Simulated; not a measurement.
Run report: GeRh, single-point calculation

GeRh (8 atoms in the cell), computed with DFT, PBE, plane waves, PAW, no spin polarisation.

The structure derives from an entry of the Crystallography Open Database. Figures and captions count atoms from 1; the log counts them from 0 in places.

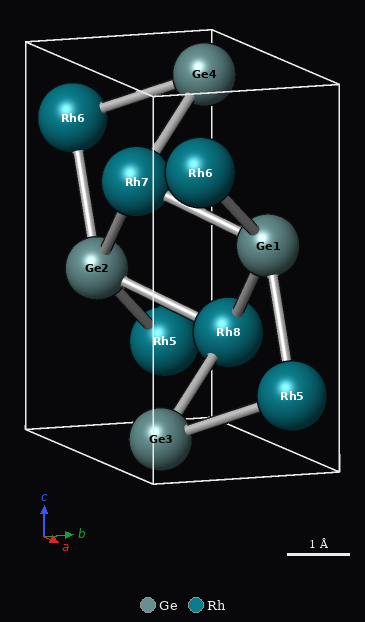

Figure 1. The structure (ball-and-stick view of the cell of the calculation, seen at an oblique angle; atoms are numbered from 1 in the order of the input). Near neighbours in the crystal (not all of them lie inside the picture): Ge has 6 Rh at 2.48 to 2.57 Å; Rh has 6 Ge at 2.48 to 2.57 Å.

Input
```yaml
crystal:
  lattice:
    - [5.7484697394, 0.0, 0.0]
    - [0.0, 3.2752768786, 0.0]
    - [0.0, 0.0, 6.4374896439]
  atoms:
    - { symbol: Ge, position: [0.805665207, 0.75, 0.5645116355] }
    - { symbol: Ge, position: [0.194334793, 0.25, 0.4354883645] }
    - { symbol: Ge, position: [0.694334793, 0.25, 0.0645116355] }
    - { symbol: Ge, position: [0.305665207, 0.75, 0.9354883645] }
    - { symbol: Rh, position: [0.9947011992, 0.75, 0.2030622374] }
    - { symbol: Rh, position: [0.0052988008, 0.25, 0.7969377626] }
    - { symbol: Rh, position: [0.5052988008, 0.25, 0.7030622374] }
    - { symbol: Rh, position: [0.4947011992, 0.75, 0.2969377626] }
basis:
  ecutwfc: 240.0
kpoints:
  mp_grid: { grid: [6, 12, 6] }
  band_path:
    path:
      - [[0.0, 0.0, 0.0], [0.5, 0.0, 0.0], [0.5, 0.5, 0.0], [0.0, 0.5, 0.0], [0.0, 0.0, 0.0], [0.0, 0.0, 0.5], [0.5, 0.0, 0.5], [0.5, 0.5, 0.5], [0.0, 0.5, 0.5], [0.0, 0.0, 0.5]]
      - [[0.5, 0.0, 0.0], [0.5, 0.0, 0.5]]
      - [[0.0, 0.5, 0.0], [0.0, 0.5, 0.5]]
      - [[0.5, 0.5, 0.0], [0.5, 0.5, 0.5]]
    npoints: 14
hamiltonian:
  xc: pbe
scf:
  occupations: { method: gaussian, width: 0.1 }
  n_extra_bands: 20
output:
  forces: true
  stress: true
  eigenvalues: true
  populations: true
  dos: { projected: true, de: 0.02, nscf_kmesh: { grid: [9, 18, 9] } }
  bader: true
```

Hardware: 1 thread of Arm Neoverse V1, 24 GiB of memory available, shared host.

Launch command:
```bash
dft run input.yaml --threads 1 --pin off --max-ram 2560MiB --backend cpu --events-out ev --progress --plain --runs-dir out
```

What the program printed
```
Warning: basis.ecutwfc = 240 eV is below the records' recommended 420 eV, and the density's cutoff is lower with it unless basis.ecutrho_ratio is high enough to keep the records' density cutoff: compare with a run at a higher cutoff
scf.n_extra_bands = 20 over 62 filled bands (N_el = 124.0): the run solves 82 bands
Engine: dft, aarch64-unknown-linux-gnu
Pseudopotentials: kind: paw
Pseudopotential: Ge, paw, valence charge 14, recommended cutoff 420 eV (normal), Ge.paw
Pseudopotential: Rh, paw, valence charge 17, recommended cutoff 420 eV (normal), Rh.paw
Functional definition: PBE
  parameter kappa = 0.804
  parameter beta = 0.06672455060314922
  exchange = pbe_x(kappa = kappa, mu = beta*pi^2/3)
  correlation = pbe_c(beta = beta)
Crystal: 8 atoms, lattice volume = 121.204 Å³
Basis set: ecut = 240 eV, 1027 PW (Γ), exchange–correlation on 60×36×72 points (8 copies of the dense FFT grid, shifted against one another)
Bands: 82, of which v1, the nominal top of the filled ones, is band 62 counted from 1 (61 counted from 0)
Symmetry: 8 space group operations
Space group: Pnma (ITA 62), of the structure as read, at distance tolerance 4.9e-5 Å
k-points: 112 of 432
Non-local potential: Ge, projectors of the file, l = 0: 2, l = 1: 2, l = 2: 3, l = 3: 1
Non-local potential: Rh, projectors of the file, l = 0: 3, l = 1: 2, l = 2: 2, l = 3: 1
PAW form: soft (Blöchl's): semilocal exchange-correlation on the pseudo side does not see the compensation charge
PAW one-centre angular grid: Ge, 590 points (default); XC on 64 Gauss nodes
PAW one-centre angular grid: Rh, 590 points (default); XC on 64 Gauss nodes
Initial density: superposition of atomic densities (neutral atoms: chi_scale 0, normalization atom), corrected by the library's trained network
Initial wavefunctions: pseudopotential atomic-orbital guess
Functional: x = pbe(κ = 0.804, μ = 0.2195149727645171), c = pbe(β = 0.06672455060314922)
SCF iter   1: F=—  HF=-42780.305466 eV  |F-HF|=—  |Δ(HF+E_count)|=         —  Δρ=4.78e-2  dr2=1.31e0  ethr=1.77e-3  ⟨swp⟩=4.8  Hψ=29166  notcnv=0  defer=475
preconditioner: auto → Kerker (q_TF=auto, 2.739 Å⁻¹)  [metal: Δε(μ)=0.003 eV  Ē_g=19.202 eV  σ=0.100 eV  W_gap=0.02  n_scr=42 (ndim 8)  ℏωp=32.4 eV  f_vac=0.001  D(μ)=3.62/eV (n_scr^D=26)]
SCF iter   2: F=—  HF=-42779.136294 eV  |F-HF|=—  |Δ(HF+E_count)|=    1.17e0  Δρ=2.33e-2  dr2=2.90e-1  ethr=1.05e-3  ⟨swp⟩=2.0  Hψ=16570  notcnv=0  defer=1462
SCF iter   3: F=—  HF=-42779.073438 eV  |F-HF|=—  |Δ(HF+E_count)|=   6.29e-2  Δρ=7.07e-3  dr2=2.72e-2  ethr=2.34e-4  ⟨swp⟩=2.1  Hψ=15391  notcnv=0  defer=1462
SCF iter   4: F=—  HF=-42779.066150 eV  |F-HF|=—  |Δ(HF+E_count)|=   7.29e-3  Δρ=2.29e-3  dr2=5.33e-3  ethr=2.19e-5  ⟨swp⟩=2.0  Hψ=8170  notcnv=0  defer=1462
SCF iter   5: F=—  HF=-42779.063888 eV  |F-HF|=—  |Δ(HF+E_count)|=   2.26e-3  Δρ=3.15e-4  dr2=1.31e-4  ethr=4.30e-6  ⟨swp⟩=2.0  Hψ=12613  notcnv=0  defer=1462
SCF iter   6: F=—  HF=-42779.063872 eV  |F-HF|=—  |Δ(HF+E_count)|=   1.60e-5  Δρ=8.44e-5  dr2=1.12e-5  ethr=1.06e-7  ⟨swp⟩=2.5  Hψ=13852  notcnv=0  defer=1462
SCF iter   7: F=—  HF=-42779.063821 eV  |F-HF|=—  |Δ(HF+E_count)|=   5.08e-5  Δρ=2.70e-5  dr2=9.82e-7  ethr=9.02e-9  ⟨swp⟩=2.9  Hψ=14890  notcnv=0  defer=1462
SCF iter   8: F=-42779.063821 eV  HF=-42779.063821 eV  |F-HF|=4.66e-9  |Δ(HF+E_count)|=   3.83e-8  Δρ=7.71e-6  dr2=7.23e-8  ethr=8.06e-11  ⟨swp⟩=8.8  Hψ=39295  notcnv=0
SCF 1 converged in 8 iterations: F = -42779.063821 eV  dr2 = 7.23e-8
  greatest PAW one-centre occupation: 1.015 electrons in one spin orbital (limit 2), on the Rh atom at site 7 (counted from 0), in its partial waves of l = 1
```

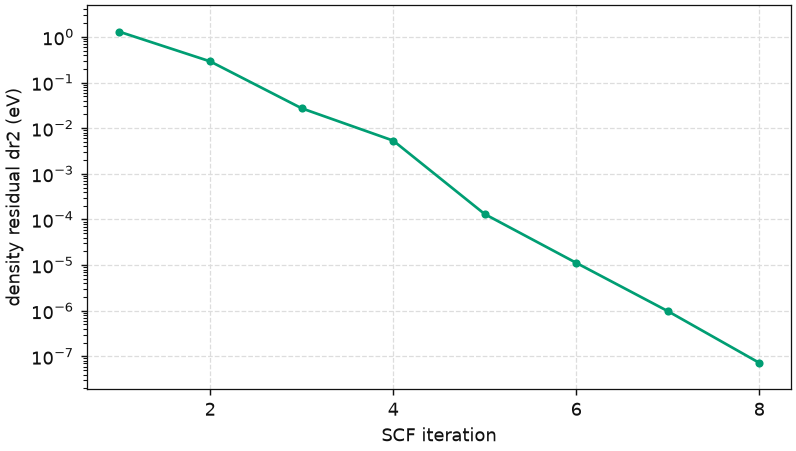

Figure 2. Convergence of the self-consistent field: density residual dr2 against the SCF iteration. The residual falls at every step.

```
NSCF: frozen V_eff on 172 k-points
NSCF: frozen V_eff on 250 k-points
SCF converged after 8 iterations
Free energy (F): -42779.063821 eV
Harris-Foulkes:  -42779.063821 eV  (|F-HF|=4.66e-9)
Internal energy: -42779.047501 eV  (E = F + TS)
E sigma→0 (E₀):  -42779.055661 eV
Entropy (-TS):   -0.016320 eV (-2.040 meV/atom)
Fermi energy:    16.779645 eV
--- Per-component energies (eV) ---
  E_band       = -893.665075
  E_kinetic    = 2803.563548
  E_local      = -15163.855700  (includes V_loc(G=0)·N_el)
  E_nonlocal   = 3116.200935
  E_hartree    = 6109.461094
  E_xc         = -1203.412972
  E_vxc        = -1390.879894  (∫ρ·V_xc dr)
  E_paw        = -22482.982807  (= ΣΔE_a)
  E_vpaw       = -2477.442131  (= ΣTr[D̂ρ^β])
  E_aug_tail   = -0.183953  (compensation charges beyond the density's cutoff)
  E_ewald      = -15957.837646
  E_smearing   = -0.016320  (= −TS)
  E_closure    = -0.000000  (closes the sum)
  Σ components = -42779.063821   (vs F -42779.063821, Δ=0.00e0)
--- Forces (eV/Å), atoms counted from 1 ---
  atom   1  Ge     0.00059736    -0.00000000     0.00023085
  atom   2  Ge    -0.00059736     0.00000000    -0.00023085
  atom   3  Ge    -0.00059736    -0.00000000     0.00023085
  atom   4  Ge     0.00059736     0.00000000    -0.00023085
  atom   5  Rh    -0.00008741    -0.00000000     0.00067490
  atom   6  Rh     0.00008741     0.00000000    -0.00067490
  atom   7  Rh     0.00008741    -0.00000000     0.00067490
  atom   8  Rh    -0.00008741     0.00000000    -0.00067490
  max |Σ_I F_I| component: 3.25e-19 eV/Å
--- Stress (GPa, compression-positive) ---
       -0.000405      -0.000000      -0.000000
       -0.000000       0.000949       0.000000
       -0.000000       0.000000      -0.007569
  P = ⅓ Tr σ = -0.0023 GPa (-0.023 kbar)
--- Band table (eV; the first three rows and the last of 112) ---
  k-point 0: bands = ["-62.1626", "-62.1562", "-62.1471", "-62.1408", "-30.0184", "-29.9796", "-29.9059", "-29.8904", "-29.8879", "-29.8508", "-29.8090", "-29.7873", "-29.7628", "-29.7335", "-29.7260", "-29.6664", "-9.0437", "-9.0084", "-8.9897", "-8.9763", "-8.9706", "-8.9670", "-8.9636", "-8.9591", "-8.9548", "-8.9455", "-8.9336", "-8.9293", "-8.9266", "-8.9212", "-8.9193", "-8.9122", "-8.8801", "-8.8775", "-8.8691", "-8.8572", "4.7987", "6.9666", "7.8896", "8.7225", "10.7755", "11.0968", "12.6620", "12.6666", "12.9515", "13.0647", "13.2318", "13.3576", "13.5635", "13.7673", "14.2387", "14.4019", "14.5990", "14.6489", "14.8312", "14.9127", "15.2521", "15.2564", "15.5164", "15.6598", "15.6882", "16.3620", "17.1931", "18.4459", "18.8341", "19.1674", "21.4262", "21.7338", "22.1940", "22.7305", "22.8645", "23.5685", "24.7536", "25.0771", "25.5671", "25.7656", "26.0926", "27.6969", "27.8040", "27.9034", "27.9787", "28.9704"]
  k-point 1: bands = ["-62.1585", "-62.1552", "-62.1403", "-62.1372", "-30.0001", "-29.9755", "-29.8939", "-29.8872", "-29.8697", "-29.8367", "-29.7852", "-29.7699", "-29.7334", "-29.7298", "-29.7010", "-29.6625", "-9.0221", "-9.0054", "-8.9737", "-8.9654", "-8.9604", "-8.9513", "-8.9484", "-8.9274", "-8.9229", "-8.9165", "-8.9135", "-8.9061", "-8.8960", "-8.8764", "-8.8693", "-8.8627", "-8.8597", "-8.8465", "-8.8434", "-8.8390", "4.8973", "6.7034", "8.0197", "8.6838", "10.6321", "11.5881", "12.4574", "12.7013", "12.9964", "13.0519", "13.3055", "13.4311", "13.5367", "13.6426", "14.2769", "14.4667", "14.5666", "14.6021", "14.6261", "15.2713", "15.3657", "15.3692", "15.4622", "15.6665", "15.6801", "16.1834", "17.2375", "18.7450", "19.0453", "19.0986", "21.3753", "21.6251", "21.8399", "22.3001", "23.0514", "24.1577", "24.6923", "25.2433", "25.7538", "25.7683", "26.6699", "27.2862", "27.4628", "27.6657", "28.0907", "28.8892"]
  k-point 2: bands = ["-62.1588", "-62.1554", "-62.1427", "-62.1415", "-29.9973", "-29.9846", "-29.8992", "-29.8832", "-29.8599", "-29.8591", "-29.8004", "-29.7998", "-29.7373", "-29.7367", "-29.6982", "-29.6820", "-9.0132", "-9.0051", "-8.9791", "-8.9763", "-8.9717", "-8.9680", "-8.9562", "-8.9533", "-8.9371", "-8.9283", "-8.9253", "-8.9167", "-8.9129", "-8.9129", "-8.9048", "-8.8938", "-8.8672", "-8.8643", "-8.8518", "-8.8478", "5.1797", "6.1702", "8.2194", "8.5741", "10.7549", "11.8431", "12.3006", "12.6855", "12.9884", "13.0195", "13.4190", "13.4752", "13.4782", "13.6790", "14.0306", "14.3681", "14.4920", "14.5189", "14.8213", "15.0974", "15.1846", "15.5388", "15.6240", "15.6526", "15.7633", "15.8272", "17.4376", "18.5222", "19.4488", "19.5657", "21.1577", "21.1695", "21.5754", "22.0297", "23.5242", "24.4084", "24.6594", "25.4915", "25.6788", "25.8639", "26.0382", "27.4076", "27.4227", "27.8550", "28.0708", "28.3265"]
  k-point 111: bands = ["-62.1479", "-62.1479", "-62.1479", "-62.1479", "-29.9292", "-29.9292", "-29.9292", "-29.9292", "-29.8264", "-29.8264", "-29.8264", "-29.8264", "-29.7743", "-29.7743", "-29.7743", "-29.7743", "-9.0062", "-9.0062", "-9.0062", "-9.0062", "-8.9744", "-8.9744", "-8.9744", "-8.9744", "-8.9252", "-8.9252", "-8.9252", "-8.9252", "-8.8741", "-8.8741", "-8.8741", "-8.8741", "-8.8584", "-8.8584", "-8.8584", "-8.8584", "8.1976", "8.1976", "8.1976", "8.1976", "11.3805", "11.3805", "11.3805", "11.3805", "13.1163", "13.1163", "13.1163", "13.1163", "13.7630", "13.7630", "13.7630", "13.7630", "14.8695", "14.8695", "14.8695", "14.8695", "15.4264", "15.4264", "15.4264", "15.4264", "16.5575", "16.5575", "16.5575", "16.5575", "20.2790", "20.2790", "20.2790", "20.2790", "21.3827", "21.3827", "21.3827", "21.3827", "23.2944", "23.2944", "23.2944", "23.2944", "25.7355", "25.7355", "25.7355", "25.7355", "29.8708", "29.8708"]
--- Löwdin populations: 8 sites ---
  site symbol       q [e]
     0     Ge     14.0294
     1     Ge     14.0294
     2     Ge     14.0294
     3     Ge     14.0294
     4     Rh     16.8696
     5     Rh     16.8696
     6     Rh     16.8696
     7     Rh     16.8696
  spilling = 0.003258 (of n_electrons = 124.000000)
--- Bader charges: 8 sites ---
  site symbol  charge [e]  shift [e]
     0     Ge      0.2408     0.0012
     1     Ge      0.2408     0.0012
     2     Ge      0.2408     0.0012
     3     Ge      0.2408     0.0012
     4     Rh     -0.2408     0.0012
     5     Rh     -0.2408     0.0012
     6     Rh     -0.2408     0.0012
     7     Rh     -0.2408     0.0012
  estimated error of the sums over rays = 6.7e-4 e
```

File bader_charges.tsv
```
# site	symbol	x_ang	y_ang	z_ang	partial_charge_e	electrons	volume_ang3	relative_density_drop	shared_charge_e	partial_wave_shift_e
# quadrature_error_electrons = 6.7e-4
0	Ge	4.6313	2.4565	3.6340	0.24080	31.75920	14.28	-	0.24080	0.00120
1	Ge	1.1171	0.8188	2.8035	0.24080	31.75920	14.28	-	0.24080	0.00120
2	Ge	3.9914	0.8188	0.4153	0.24080	31.75920	14.28	-	0.24080	0.00120
3	Ge	1.7571	2.4565	6.0222	0.24082	31.75918	14.28	-	0.24082	0.00120
4	Rh	5.7180	2.4565	1.3072	-0.24080	45.24080	16.02	-	-0.24080	0.00120
5	Rh	0.0305	0.8188	5.1303	-0.24080	45.24080	16.02	-	-0.24080	0.00120
6	Rh	2.9047	0.8188	4.5260	-0.24083	45.24083	16.02	-	-0.24083	0.00120
7	Rh	2.8438	2.4565	1.9115	-0.24079	45.24079	16.02	-	-0.24079	0.00120
```

Summary

```json
{"quantity": "outcome", "value": "converged"}
{"quantity": "space group (tolerance 0.01 Å)", "value": "Pnma (62)"}
{"quantity": "electrons treated", "value": "124"}
{"quantity": "free energy", "value": "−42779.0638 eV"}
{"quantity": "Fermi energy", "value": "16.780 eV"}
{"quantity": "gap on the k-point mesh", "value": "none (metallic)"}
{"quantity": "pressure", "value": "0.00 GPa"}
{"quantity": "largest force (length of the vector)", "value": "0.001 eV/Å"}
{"quantity": "wall time", "value": "3.2 min"}
{"quantity": "peak memory", "value": "0.82 GiB"}
```

These settings are looser than, or depart from, a standard set-up, so the numbers are not reference values for this system. Results for this metal are sensitive to the k-point mesh. The program warns: the cutoff is below the recommended one.
